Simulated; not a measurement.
# Phonons of HfTe₂

HfTe₂, trigonal, space group P3̄m1 (No. 164), a = 3.880 Å and c = 6.587 Å. Frequencies computed with PBEsol from force constants that density-functional perturbation theory gave on 3 × 3 × 2 wavevectors (a plane-wave cutoff of 420 eV and 9 × 9 × 4 k-points), at the computed lattice constants. The density of states beside it is slightly smoothed.

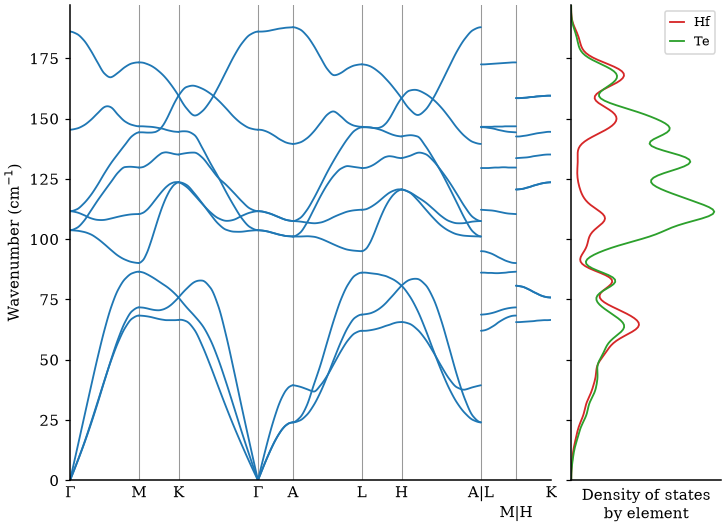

The highest frequency on these lines is 188 cm⁻¹, at A. Half of the modes lie below 112 cm⁻¹, and the density of states is highest near 110 cm⁻¹. The slopes of the acoustic branches next to Γ give speeds of sound towards M of 1.5 km/s for the two transverse waves and 2.6 km/s for the longitudinal one. The zero-point energy comes to 20.1 meV per atom.

| point | frequencies (cm⁻¹) |
| --- | --- |
| Γ | 0.0 (3×), 104 (2×), 112 (2×), 145, 186 |
| M | 68.3, 71.7, 86.5, 90.1, 110, 130, 144, 147, 173 |
| K | 66.5, 75.8 (2×), 124 (2×), 135, 144, 160 (2×) |
| A | 24.0 (2×), 39.4, 101 (2×), 108 (2×), 140, 188 |
| L | 62.0, 68.7, 86.1, 95.0, 112, 130, 146 (2×), 172 |
| H | 65.6, 80.7 (2×), 121 (2×), 134, 143, 158 (2×) |

Its layers are held together partly by dispersion forces, which PBEsol leaves out, so spacings and soft modes between them are uncertain.

Run time: 15 min on 4 threads of Arm Neoverse V1, shared host (DFPT phonons and electron-phonon coupling, PBEsol, HfTe2, 3 atoms, k-mesh 9×9×4, cutoff 420 eV, q-mesh 3×3×2, dense mesh 12×12×8).
